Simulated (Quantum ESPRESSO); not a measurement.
# Monolayer T-SnS2, strain +2 %: surface electronic structure, part 2 of 3

Wanted: the bands by layer, the work function or ionisation potential, and valence spectra of monolayer T-SnS2, strain +2 %. Spin–orbit coupling is left out of the bands unless a step names it.

Quantum ESPRESSO 7.5; DFT, PBEsol, plane waves, ultrasoft GBRV pseudopotentials, scalar-relativistic.

So far, gap on the k-mesh (eV): step 2 (relaxation) 1.58.

**3. Self-consistent run**

The self-consistent run comes first.

File scf.in:

```
&control
  calculation = 'scf'
  prefix = 'pes'
  outdir = './tmp'
  pseudo_dir = './pp'
  tprnfor = .true.
/
&system
  ibrav = 0
  nat = 3
  ntyp = 2
  ecutwfc = 40.0
  ecutrho = 200.0
  occupations = 'smearing'
  nbnd = 21
  smearing = 'fd'
  degauss = 0.00147
/
&electrons
  conv_thr = 1.8e-08
  mixing_beta = 0.3
  electron_maxstep = 120
  mixing_mode = 'local-TF'
/
ATOMIC_SPECIES
S 32.0600 s_pbesol_v1.4.uspp.F.UPF
Sn 118.7100 sn_pbesol_v1.4.uspp.F.UPF
CELL_PARAMETERS angstrom
 3.711780180 0.000000000 0.000000000
 -1.855890090 3.214494430 0.000000000
 0.000000000 0.000000000 17.934000410
ATOMIC_POSITIONS crystal
S 0.333333330 0.666666670 0.580622070
Sn 0.000000000 0.000000000 0.500000000
S 0.666666670 0.333333330 0.419377930
K_POINTS automatic
12 12 1 0 0 0
```

Launch:

```console
$ OMP_NUM_THREADS=1 mpirun -n 4 pw.x -nk 4 -in scf.in > scf.out
```

The program printed:

```text
[banner, memory and clock lines left out]
Program PWSCF v.7.5 starts

          URL

     Message from routine setup:
     using ibrav=0 with symmetry is DISCOURAGED, use correct ibrav instead

     G-vector sticks info

     bravais-lattice index     =            0
     lattice parameter (alat)  =       7.0142  a.u.
     unit-cell volume          =    1444.0050 (a.u.)^3
     number of atoms/cell      =            3
     number of atomic types    =            2
     number of electrons       =        26.00
     number of Kohn-Sham states=           21
     kinetic-energy cutoff     =      40.0000  Ry
     charge density cutoff     =     200.0000  Ry
     scf convergence threshold =      1.8E-08
     mixing beta               =       0.3000
     number of iterations used =            8  local-TF  mixing
     Exchange-correlation= SLA  PW   PSX  PSC
                           (   1   4  10   8   0   0   0)

     celldm(1)=   7.014248  celldm(2)=   0.000000  celldm(3)=   0.000000
     celldm(4)=   0.000000  celldm(5)=   0.000000  celldm(6)=   0.000000

     crystal axes: (cart. coord. in units of alat)
               a(1) = (   1.000000   0.000000   0.000000 )
               a(2) = (  -0.500000   0.866025   0.000000 )
               a(3) = (   0.000000   0.000000   4.831644 )

     reciprocal axes: (cart. coord. in units 2 pi/alat)
               b(1) = (  1.000000  0.577351 -0.000000 )
               b(2) = (  0.000000  1.154701  0.000000 )
               b(3) = (  0.000000 -0.000000  0.206969 )

     PseudoPot. # 1 for S  read from file:
     ./pp/s_pbesol_v1.4.uspp.F.UPF
     Pseudo is Ultrasoft + core correction, Zval =  6.0
     Generated by new atomic code, or converted to UPF format
     Using radial grid of  907 points,  6 beta functions with:
                l(1) =   0
                l(2) =   0
                l(3) =   1
                l(4) =   1
                l(5) =   2
                l(6) =   2
     Q(r) pseudized with  8 coefficients,  rinner =    1.300   1.300   1.300
                                                       1.300   1.300

     PseudoPot. # 2 for Sn read from file:
     ./pp/sn_pbesol_v1.4.uspp.F.UPF
     Pseudo is Ultrasoft + core correction, Zval = 14.0
     Generated by new atomic code, or converted to UPF format
     Using radial grid of  891 points,  6 beta functions with:
                l(1) =   0
                l(2) =   0
                l(3) =   1
                l(4) =   1
                l(5) =   2
                l(6) =   2
     Q(r) pseudized with  8 coefficients,  rinner =    1.350   1.350   1.350
                                                       1.350   1.350

     atomic species   valence    mass     pseudopotential
     S                 6.00    32.06000     S ( 1.00)
     Sn               14.00   118.71000     Sn( 1.00)

     12 Sym. Ops., with inversion, found

   Cartesian axes

     site n.     atom                  positions (alat units)
         1        S      tau(   1) = (  -0.0000000   0.5773500   2.8053591  )
         2        Sn     tau(   2) = (   0.0000000   0.0000000   2.4158220  )
         3        S      tau(   3) = (   0.5000000   0.2886750   2.0262849  )

     number of k points=    19  Fermi-Dirac smearing, width (Ry)=  0.0015
                       cart. coord. in units 2pi/alat
        k(    1) = (   0.0000000   0.0000000   0.0000000), wk =   0.0138889
        k(    2) = (   0.0000000   0.0962251   0.0000000), wk =   0.0833333
        k(    3) = (   0.0000000   0.1924502   0.0000000), wk =   0.0833333
        k(    4) = (   0.0000000   0.2886753   0.0000000), wk =   0.0833333
        k(    5) = (   0.0000000   0.3849004   0.0000000), wk =   0.0833333
        k(    6) = (   0.0000000   0.4811254   0.0000000), wk =   0.0833333
        k(    7) = (   0.0000000  -0.5773505   0.0000000), wk =   0.0416667
        k(    8) = (   0.0833333   0.1443376   0.0000000), wk =   0.0833333
        k(    9) = (   0.0833333   0.2405627   0.0000000), wk =   0.1666667
        k(   10) = (   0.0833333   0.3367878   0.0000000), wk =   0.1666667
        k(   11) = (   0.0833333   0.4330129   0.0000000), wk =   0.1666667
        k(   12) = (   0.0833333   0.5292380   0.0000000), wk =   0.1666667
        k(   13) = (   0.1666667   0.2886753   0.0000000), wk =   0.0833333
        k(   14) = (   0.1666667   0.3849004   0.0000000), wk =   0.1666667
        k(   15) = (   0.1666667   0.4811254   0.0000000), wk =   0.1666667
        k(   16) = (   0.1666667   0.5773505   0.0000000), wk =   0.0833333
        k(   17) = (   0.2500000   0.4330129   0.0000000), wk =   0.0833333
        k(   18) = (   0.2500000   0.5292380   0.0000000), wk =   0.1666667
        k(   19) = (   0.3333333   0.5773505   0.0000000), wk =   0.0277778

     Dense  grid:    68961 G-vectors     FFT dimensions: (  32,  32, 160)

     Smooth grid:    49283 G-vectors     FFT dimensions: (  30,  30, 144)

     Initial potential from superposition of free atoms

     starting charge      24.9999, renormalised to      26.0000

     negative rho (up, down):  1.658E-04 0.000E+00
     Starting wfcs are   17 randomized atomic wfcs +    4 random wfcs

     per-process dynamical memory:    56.2 Mb

     Self-consistent Calculation

     iteration #  1     ecut=    40.00 Ry     beta= 0.30
     Davidson diagonalization with overlap
     ethr =  1.00E-02,  avg # of iterations = 10.8

     negative rho (up, down):  1.477E-04 0.000E+00

     total energy              =    -207.15176209 Ry
     estimated scf accuracy    <       0.53338631 Ry

     iteration #  2     ecut=    40.00 Ry     beta= 0.30
     Davidson diagonalization with overlap
     ethr =  2.05E-03,  avg # of iterations =  1.0

     negative rho (up, down):  1.158E-03 0.000E+00

     total energy              =    -206.94249434 Ry
     estimated scf accuracy    <       0.34309829 Ry

     iteration #  3     ecut=    40.00 Ry     beta= 0.30
     Davidson diagonalization with overlap
     ethr =  1.32E-03,  avg # of iterations =  2.0

     negative rho (up, down):  2.307E-03 0.000E+00

     total energy              =    -207.02067318 Ry
     estimated scf accuracy    <       0.01145239 Ry

     iteration #  4     ecut=    40.00 Ry     beta= 0.30
     Davidson diagonalization with overlap
     ethr =  4.40E-05,  avg # of iterations =  9.7

     negative rho (up, down):  5.533E-03 0.000E+00

     total energy              =    -207.01914353 Ry
     estimated scf accuracy    <       0.00620637 Ry

     iteration #  5     ecut=    40.00 Ry     beta= 0.30
     Davidson diagonalization with overlap
     ethr =  2.39E-05,  avg # of iterations =  2.9

     negative rho (up, down):  5.889E-03 0.000E+00

     total energy              =    -207.01861298 Ry
     estimated scf accuracy    <       0.00302745 Ry

     iteration #  6     ecut=    40.00 Ry     beta= 0.30
     Davidson diagonalization with overlap
     ethr =  1.16E-05,  avg # of iterations =  2.7

     negative rho (up, down):  6.149E-03 0.000E+00

     total energy              =    -207.01934980 Ry
     estimated scf accuracy    <       0.00035676 Ry

     iteration #  7     ecut=    40.00 Ry     beta= 0.30
     Davidson diagonalization with overlap
     ethr =  1.37E-06,  avg # of iterations =  5.5

     negative rho (up, down):  5.937E-03 0.000E+00

     total energy              =    -207.01935496 Ry
     estimated scf accuracy    <       0.00019605 Ry

     iteration #  8     ecut=    40.00 Ry     beta= 0.30
     Davidson diagonalization with overlap
     ethr =  7.54E-07,  avg # of iterations =  1.8

     negative rho (up, down):  2.733E-03 0.000E+00

     total energy              =    -207.01929079 Ry
     estimated scf accuracy    <       0.00005161 Ry

     iteration #  9     ecut=    40.00 Ry     beta= 0.30
     Davidson diagonalization with overlap
     ethr =  1.98E-07,  avg # of iterations =  9.4

     negative rho (up, down):  1.363E-03 0.000E+00

     total energy              =    -207.01927391 Ry
     estimated scf accuracy    <       0.00002410 Ry

     iteration # 10     ecut=    40.00 Ry     beta= 0.30
     Davidson diagonalization with overlap
     ethr =  9.27E-08,  avg # of iterations =  7.2

     negative rho (up, down):  1.863E-04 0.000E+00

     total energy              =    -207.01925375 Ry
     estimated scf accuracy    <       0.00001716 Ry

     iteration # 11     ecut=    40.00 Ry     beta= 0.30
     Davidson diagonalization with overlap
     ethr =  6.60E-08,  avg # of iterations =  8.3

     negative rho (up, down):  1.202E-04 0.000E+00

     total energy              =    -207.01925738 Ry
     estimated scf accuracy    <       0.00000041 Ry

     iteration # 12     ecut=    40.00 Ry     beta= 0.30
     Davidson diagonalization with overlap
     ethr =  1.57E-09,  avg # of iterations =  5.4

     negative rho (up, down):  4.941E-05 0.000E+00

     total energy              =    -207.01925691 Ry
     estimated scf accuracy    <       0.00000061 Ry

     iteration # 13     ecut=    40.00 Ry     beta= 0.30
     Davidson diagonalization with overlap
     ethr =  1.57E-09,  avg # of iterations =  2.9

     negative rho (up, down):  4.708E-05 0.000E+00

     total energy              =    -207.01925691 Ry
     estimated scf accuracy    <       0.00000011 Ry

     iteration # 14     ecut=    40.00 Ry     beta= 0.30
     Davidson diagonalization with overlap
     ethr =  4.20E-10,  avg # of iterations =  2.0

     negative rho (up, down):  4.452E-05 0.000E+00

     End of self-consistent calculation

          k = 0.0000 0.0000 0.0000 (  6123 PWs)   bands (ev):

   -23.3584 -23.3584 -23.3247 -23.2978 -23.2978 -16.0337 -14.2197  -7.4216
    -3.3360  -3.2487  -3.2487  -2.8626  -2.8626  -0.4486   0.8933   2.5688
     2.5688   3.7463   3.9231   4.7693   6.0077

          k = 0.0000 0.0962 0.0000 (  6111 PWs)   bands (ev):

   -23.3625 -23.3549 -23.3219 -23.3000 -23.2973 -15.9594 -14.1671  -7.4534
    -3.8322  -3.4895  -3.3103  -3.1259  -2.7727  -0.1325   1.2943   2.4645
     2.7454   3.8966   3.9823   4.9125   5.7924

          k = 0.0000 0.1925 0.0000 (  6136 PWs)   bands (ev):

   -23.3749 -23.3467 -23.3152 -23.3039 -23.2947 -15.7402 -14.0220  -7.6054
    -4.8369  -3.9194  -3.7653  -3.2275  -2.7287   0.1242   1.7956   2.8558
     3.1772   4.1017   4.2983   5.2041   5.3364

          k = 0.0000 0.2887 0.0000 (  6156 PWs)   bands (ev):

   -23.3931 -23.3387 -23.3169 -23.2970 -23.2878 -15.3903 -13.8261  -8.0112
    -5.7046  -4.3518  -4.3263  -3.1396  -2.7729  -0.1917   2.1054   3.5167
     3.6251   4.3340   4.8492   5.0493   5.7486

          k = 0.0000 0.3849 0.0000 (  6182 PWs)   bands (ev):

   -23.4120 -23.3348 -23.3231 -23.2848 -23.2767 -14.9441 -13.6561  -8.6399
    -6.3366  -4.7054  -4.5911  -3.0777  -2.8507  -0.6661   2.1625   3.6062
     3.8867   4.4989   5.1758   5.7002   6.2685

          k = 0.0000 0.4811 0.0000 (  6156 PWs)   bands (ev):

   -23.4261 -23.3338 -23.3277 -23.2756 -23.2666 -14.4821 -13.6107  -9.1928
    -6.7709  -4.9338  -4.6061  -3.0686  -2.9152  -1.0199   2.0709   3.5958
     3.9711   4.1634   5.9705   6.5203   7.0528

          k = 0.0000-0.5774 0.0000 (  6176 PWs)   bands (ev):

   -23.4313 -23.3337 -23.3294 -23.2723 -23.2626 -14.2283 -13.6653  -9.4070
    -6.9339  -5.0125  -4.5749  -3.0796  -2.9396  -1.1472   2.0200   3.6926
     3.8980   3.9839   6.8633   6.9676   7.2506

          k = 0.0833 0.1443 0.0000 (  6109 PWs)   bands (ev):

   -23.3698 -23.3504 -23.3164 -23.3037 -23.2955 -15.8125 -14.0680  -7.5442
    -4.3626  -4.2625  -3.2735  -3.1135  -2.9495   0.1481   1.8174   2.4515
     3.1161   4.1021   4.1483   5.1651   5.3982

          k = 0.0833 0.2406 0.0000 (  6152 PWs)   bands (ev):

[...]
3.5048   4.3268   4.6068   5.1036   5.5905

          k = 0.0833 0.3368 0.0000 (  6174 PWs)   bands (ev):

[...]
3.6891   4.4984   5.0645   5.4248   5.9986

          k = 0.0833 0.4330 0.0000 (  6175 PWs)   bands (ev):

[...]
3.8333   4.3995   5.6263   6.1820   6.6552

          k = 0.0833 0.5292 0.0000 (  6189 PWs)   bands (ev):

[...]
3.8083   4.0703   6.4883   6.9961   7.3419

          k = 0.1667 0.2887 0.0000 (  6173 PWs)   bands (ev):

[...]
3.6470   4.4992   5.0291   5.4150   5.6593

          k = 0.1667 0.3849 0.0000 (  6180 PWs)   bands (ev):

[...]
3.9734   4.5735   5.4212   5.8473   6.0359

          k = 0.1667 0.4811 0.0000 (  6186 PWs)   bands (ev):

[...]
4.1150   4.4111   6.1446   6.6415   6.7537

          k = 0.1667 0.5774 0.0000 (  6197 PWs)   bands (ev):

   -23.4149 -23.3493 -23.3184 -23.2745 -23.2727 -14.0716 -13.6243  -9.4940
    -6.6976  -5.7585  -4.9265  -3.3260  -3.0278  -0.3514   3.1230   3.5825
     4.0832   4.2538   6.8476   6.9089   7.4079

          k = 0.2500 0.4330 0.0000 (  6185 PWs)   bands (ev):

   -23.4025 -23.3564 -23.3086 -23.2942 -23.2687 -14.3430 -13.5344  -9.2517
    -6.4815  -5.8440  -4.9443  -3.5762  -2.8981   0.0389   3.1294   3.8676
     4.1992   5.2030   5.2486   6.2103   6.6361

          k = 0.2500 0.5292 0.0000 (  6196 PWs)   bands (ev):

   -23.3995 -23.3642 -23.3062 -23.2861 -23.2742 -13.9803 -13.5933  -9.5557
    -6.4526  -6.0649  -5.3521  -3.3970  -3.0328  -0.0068   3.4030   3.7313
     4.4502   5.0525   6.2149   6.6480   6.9124

          k = 0.3333 0.5774 0.0000 (  6195 PWs)   bands (ev):

   -23.3824 -23.3824 -23.2932 -23.2932 -23.2790 -13.7257 -13.7257  -9.6621
    -6.2084  -6.2084  -5.7575  -3.2093  -3.2093   0.0536   3.6293   3.6293
     4.7637   5.6682   6.3162   6.3162   6.7829

     the Fermi energy is    -2.1544 ev

!    total energy              =    -207.01925698 Ry
     estimated scf accuracy    <          1.9E-09 Ry
     smearing contrib. (-TS)   =      -0.00000000 Ry
     internal energy E=F+TS    =    -207.01925698 Ry

     The total energy is F=E-TS. E is the sum of the following terms:
     one-electron contribution =    -750.89182945 Ry
     hartree contribution      =     381.88894749 Ry
     xc contribution           =     -59.29441961 Ry
     ewald contribution        =     221.27804459 Ry

     convergence has been achieved in  14 iterations

     negative rho (up, down):  4.452E-05 0.000E+00

     Forces acting on atoms (cartesian axes, Ry/au):

     atom    1 type  1   force =    -0.00000000   -0.00000000    0.00169061
     atom    2 type  2   force =     0.00000000   -0.00000000    0.00000000
     atom    3 type  1   force =     0.00000000    0.00000000   -0.00169061

     Total force =     0.002391     Total SCF correction =     0.000037

     XML data file, charge density, pseudopotentials, collected wavefunctions

                                        0.00s GPU  (     392 calls)
```

Elapsed: 27 s, on 4 MPI ranks of Arm Neoverse V1, shared host.

Numbers from this step:

```yaml
free_energy: -2816.6405 eV
fermi_energy: -2.154 eV
gap_on_the_k_mesh: 1.581 eV
```

**4. Planar potential and vacuum level**

pp.x writes the bare plus Hartree potential and average.x takes its planar mean, whose flat part in the vacuum is the vacuum level.

File pp.in:

```
&inputpp
  prefix = 'pes'
  outdir = './tmp'
  filplot = 'v.dat'
  plot_num = 11
/
```

File average.in:

```
1
v.dat
1.0
400
3
3.779
```

Launch:

```console
$ OMP_NUM_THREADS=1 pp.x -in pp.in > pp.out
$ OMP_NUM_THREADS=1 average.x < average.in > average.out
```

The program printed:

```text
[banner, memory and clock lines left out]
Program POST-PROC v.7.5 starts

          URL

     ./tmp/pes.save/

     IMPORTANT: XC functional enforced from input :
     Exchange-correlation= PBESOL
                           (   1   4  10   8   0   0   0)
     Any further DFT definition will be discarded
     Please, verify this is what you really want

     G-vector sticks info

     negative rho (up, down):  4.452E-05 0.000E+00

     Calling punch_plot, plot_num =  11
     Writing data to file  v.dat
     Message from routine chdens:
     namelist plot not found or invalid, exiting
```

Run time: 2 s. Hardware: 1 MPI rank.

Numbers from this step:

* ionisation potential, upper face: 6.897 eV
* upper vacuum level less the lowest empty level (Kohn–Sham affinity): 5.315 eV
* ionisation potential, lower face: 6.897 eV

From the valence-band maximum. The planar mean, electrostatic potential by z:

```
z (Å)  planar mean, electrostatic potential (eV)
    0                                       6.90
    1                                       6.90
    2                                       6.90
    3                                       6.90
    4                                       6.90
    5                                       6.88
    6                                       6.56
    7                                     -0.417
    8                                      -5.20
    9                                      -11.5
   10                                      -5.79
   11                                      0.820
   12                                       6.63
   13                                       6.88
   14                                       6.90
   15                                       6.90
   16                                       6.90
   17                                       6.90
```

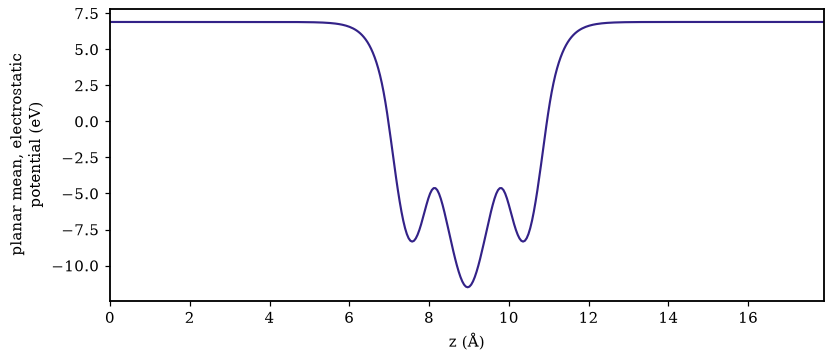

Planar mean, electrostatic potential, plotted against z.

(Part 2 of 3 ends here.)

[Logs are printed without paths, hosts, clocks, repeated set-up lines and the standing remarks that a program may print on its own settings, such as how far it seeks lower states.]

[Hosts, paths, dates, database ids (printed as entryN), source tags and the programs' standing remarks are cut or masked in the printed files.]

[Maps of the electrostatic potential energy from the unnamed code leave out the sawtooth potential of an applied field or a dipole correction, so their vacuum need not be flat; work functions include it.]
